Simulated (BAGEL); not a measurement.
**C4H6 (1-butyne): PBE0/cc-pVDZ (density fitting with cc-pvqz-jkfit)**

What is the energy change on altering one bond length of C4H6 (1-butyne) at PBE0/cc-pVDZ (density fitting with cc-pvqz-jkfit)? 

Program for the calculation: BAGEL 1.2.2.

**The experiment to reproduce.**

From NIST CCCBDB, for the gas: dipole moment 0.78 D.

The results are compared with them further down.

## Step 1: The structure to begin with

C4H6: 10 atoms, total charge 0, spin state singlet. SMILES: `C#CCC`. The coordinates come from a PBE0-D4/def2-TZVP relaxation.

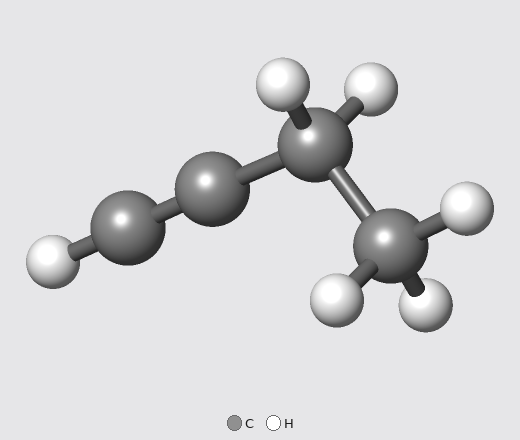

The structure, seen from a chosen angle (carbon grey, hydrogen white).

## Step 2: A single-point energy at PBE0/cc-pVDZ (density fitting with cc-pvqz-jkfit)

File input.json:

```json
{ "bagel": [

{
  "title": "molecule",
  "basis": "cc-pvdz.json",
  "df_basis": "cc-pvqz-jkfit",
  "angstrom": true,
  "geometry": [
    { "atom": "C", "xyz": [   -0.710750,    1.680210,   -1.381330 ] },
    { "atom": "C", "xyz": [   -0.058400,    0.889370,   -0.756470 ] },
    { "atom": "C", "xyz": [    0.705410,   -0.079680,    0.011620 ] },
    { "atom": "C", "xyz": [   -0.176980,   -0.989860,    0.861700 ] },
    { "atom": "H", "xyz": [   -1.283760,    2.383410,   -1.937480 ] },
    { "atom": "H", "xyz": [    1.308110,   -0.680710,   -0.677310 ] },
    { "atom": "H", "xyz": [    1.415170,    0.455960,    0.650710 ] },
    { "atom": "H", "xyz": [    0.435830,   -1.700320,    1.420050 ] },
    { "atom": "H", "xyz": [   -0.763300,   -0.406590,    1.573470 ] },
    { "atom": "H", "xyz": [   -0.871330,   -1.551790,    0.235040 ] }
  ]
},
{ "title": "ks", "xc_func": "pbe0", "charge": 0 },
{ "title": "print", "file": "orbitals.molden", "orbitals": true }

]}
```

The basis set cc-pVDZ is read from a file made from the Basis Set Exchange's data (not shown).

On the command line:

```console
$ BAGEL_NUM_THREADS=1 BAGEL input.json > input.out
```

Output:

```text
* using 1 threads per process

  ===============================================================
  ===============================================================

  *** Geometry ***

  { "atom" : "C", "xyz" : [     -1.343123,      3.175137,     -2.610335 ] },
  { "atom" : "C", "xyz" : [     -0.110360,      1.680666,     -1.429521 ] },
  { "atom" : "C", "xyz" : [      1.333032,     -0.150573,      0.021959 ] },
  { "atom" : "C", "xyz" : [     -0.334444,     -1.870564,      1.628377 ] },
  { "atom" : "H", "xyz" : [     -2.425955,      4.503992,     -3.661307 ] },
  { "atom" : "H", "xyz" : [      2.471970,     -1.286355,     -1.279930 ] },
  { "atom" : "H", "xyz" : [      2.674284,      0.861640,      1.229664 ] },
  { "atom" : "H", "xyz" : [      0.823599,     -3.213139,      2.683506 ] },
  { "atom" : "H", "xyz" : [     -1.442428,     -0.768344,      2.973427 ] },
  { "atom" : "H", "xyz" : [     -1.646575,     -2.932458,      0.444161 ] },

  Number of auxiliary basis functions:      730

  Since a DF basis is specified, we compute 2- and 3-index integrals:
    o Being stored without compression. Storage requirement is 0.043 GB

  Number of basis functions:       86
  Number of electrons      :       30

    * METHOD: MOLECULE                             1.36

  *** Kohn-Sham DFT ***

    * Removing 17771 points whose weight is below 1.00e-10
    * Grid points: 131289

  === Nuclear Repulsion ===
   103.2099792519

       - DIIS with orbital gradients will be used.

  === KS iteration (pbe0 / cc-pvdz.json) ===
      0       -126.57845153          0.10687681           0.91
      1       -121.40598886          0.15431800           0.93
      2       -124.32343120          0.17352915           0.91
      3       -150.05350075          0.06099282           0.89
      4       -153.90610678          0.05621301           0.91
      5       -155.56677848          0.02089431           0.95
      6       -155.57589261          0.01910009           0.92
      7       -155.67752253          0.01352825           0.89
      8       -155.75515726          0.00646409           0.93
      9       -155.77380795          0.00125359           0.93
     10       -155.77463338          0.00026497           0.90
     11       -155.77465946          0.00006974           0.86
     12       -155.77466200          0.00001267           0.92
     13       -155.77466207          0.00000154           0.91
     14       -155.77466207          0.00000057           0.93
     15       -155.77466207          0.00000041           0.92
     16       -155.77466207          0.00000012           0.90
     17       -155.77466207          0.00000003           0.91
     18       -155.77466207          0.00000001           0.91
     19       -155.77466207          0.00000000           0.90
    * SCF iteration converged.

    * Permanent dipole moment:
           (   -0.130279,     0.216000,    -0.174287) a.u.

    * METHOD: KS                                  20.48

    * METHOD: PRINT                                0.03

  ===============================================================
```

It took 22 s on 1 thread of Intel Xeon Platinum 8259CL at 2.50GHz (Skylake/Cascade Lake), shared host; peak memory 0.52 GiB.

## Step 3: The distorted shape, same level

File input.json:

```json
{ "bagel" : [

{
  "title" : "molecule",
  "basis" : "cc-pvdz.json",
  "df_basis" : "cc-pvqz-jkfit",
  "angstrom" : true,
  "geometry" : [
    { "atom" : "C", "xyz" : [   -1.201024,    2.248608,   -1.828034 ] },
    { "atom" : "C", "xyz" : [   -0.548674,    1.457768,   -1.203174 ] },
    { "atom" : "C", "xyz" : [    0.215136,    0.488718,   -0.435084 ] },
    { "atom" : "C", "xyz" : [   -0.667254,   -0.421462,    0.414996 ] },
    { "atom" : "H", "xyz" : [   -1.774034,    2.951808,   -2.384184 ] },
    { "atom" : "H", "xyz" : [    0.817836,   -0.112312,   -1.124014 ] },
    { "atom" : "H", "xyz" : [    0.924896,    1.024358,    0.204006 ] },
    { "atom" : "H", "xyz" : [    0.435830,   -1.700320,    1.420050 ] },
    { "atom" : "H", "xyz" : [   -1.253574,    0.161808,    1.126766 ] },
    { "atom" : "H", "xyz" : [   -1.361604,   -0.983392,   -0.211664 ] }
  ]
},
{
  "title" : "ks",
  "xc_func" : "pbe0"
},
{
  "title" : "print",
  "file" : "orbitals.molden",
  "orbitals" : true
}

]}
```

The basis set cc-pVDZ is read from a file made from the Basis Set Exchange's data (not shown).

On the command line:

```console
$ BAGEL_NUM_THREADS=1 BAGEL input.json > input.out
```

Output:

```text
* using 1 threads per process

  ===============================================================
  ===============================================================

  *** Geometry ***

  { "atom" : "C", "xyz" : [     -2.269606,      4.249253,     -3.454484 ] },
  { "atom" : "C", "xyz" : [     -1.036844,      2.754782,     -2.273669 ] },
  { "atom" : "C", "xyz" : [      0.406548,      0.923543,     -0.822190 ] },
  { "atom" : "C", "xyz" : [     -1.260927,     -0.796448,      0.784229 ] },
  { "atom" : "H", "xyz" : [     -3.352438,      5.578109,     -4.505455 ] },
  { "atom" : "H", "xyz" : [      1.545486,     -0.212239,     -2.124079 ] },
  { "atom" : "H", "xyz" : [      1.747800,      1.935756,      0.385515 ] },
  { "atom" : "H", "xyz" : [      0.823599,     -3.213139,      2.683506 ] },
  { "atom" : "H", "xyz" : [     -2.368912,      0.305773,      2.129279 ] },
  { "atom" : "H", "xyz" : [     -2.573059,     -1.858342,     -0.399987 ] },

  Number of auxiliary basis functions:      730

  Since a DF basis is specified, we compute 2- and 3-index integrals:
    o Being stored without compression. Storage requirement is 0.043 GB

  Number of basis functions:       86
  Number of electrons      :       30

    * METHOD: MOLECULE                             1.35

  *** Kohn-Sham DFT ***

    * Removing 16824 points whose weight is below 1.00e-10
    * Grid points: 132236

  === Nuclear Repulsion ===
   101.0013685182

       - DIIS with orbital gradients will be used.

  === KS iteration (pbe0 / cc-pvdz.json) ===
      0       -125.23111891          0.09903773           0.88
      1       -127.07877239          0.14189965           0.90
      2       -122.18246515          0.15852755           0.88
      3       -152.43811293          0.06856016           0.90
      4       -154.71140279          0.04353320           0.90
      5       -155.54757504          0.01412873           0.88
      6       -155.57450911          0.01198751           0.89
      7       -155.64522751          0.00247057           0.88
      8       -155.64775913          0.00088346           0.89
      9       -155.64808472          0.00033639           0.92
     10       -155.64814176          0.00005980           0.90
     11       -155.64814409          0.00001295           0.94
     12       -155.64814416          0.00000606           0.90
     13       -155.64814418          0.00000170           0.91
     14       -155.64814418          0.00000154           0.95
     15       -155.64814418          0.00000021           0.89
     16       -155.64814418          0.00000008           0.89
     17       -155.64814418          0.00000005           0.92
     18       -155.64814418          0.00000001           0.92
     19       -155.64814418          0.00000001           0.93
    * SCF iteration converged.

    * Permanent dipole moment:
           (    0.084292,    -0.171273,     0.139802) a.u.

    * METHOD: KS                                  20.11

    * METHOD: PRINT                                0.03

  ===============================================================
```

Wall time 22 s (1 thread of Intel Xeon Platinum 8259CL at 2.50GHz (Skylake/Cascade Lake), shared host); peak memory 0.52 GiB.

## Step 4: Results

Level: PBE0/cc-pVDZ (density fitting with cc-pvqz-jkfit).

```
                                                         quantity          value
                                        first shape: total energy  -155.77466 Eh
                                       first shape: dipole moment         0.78 D
                                         first shape: HOMO energy       -7.50 eV
                                         first shape: LUMO energy        1.44 eV
                                       first shape: HOMO–LUMO gap        8.95 eV
                                    distorted shape: total energy  -155.64814 Eh
                                   distorted shape: dipole moment         0.60 D
                                     distorted shape: HOMO energy       -7.68 eV
                                     distorted shape: LUMO energy       -1.70 eV
                                   distorted shape: HOMO–LUMO gap        5.98 eV
energy change with the C4–H8 bond stretched from 1.092 to 1.965 Å       3.443 eV
```

What this shows: With the C4–H8 bond stretched from 1.092 to 1.965 Å the energy rises by 3.44 eV (79 kcal/mol). The first shape isn't relaxed at this level, so the change isn't measured from a minimum. A restricted reference can't describe the breaking bond well at this length. The measured dipole moment is 0.78 D (NIST CCCBDB); the computed value is within 0.01 D.
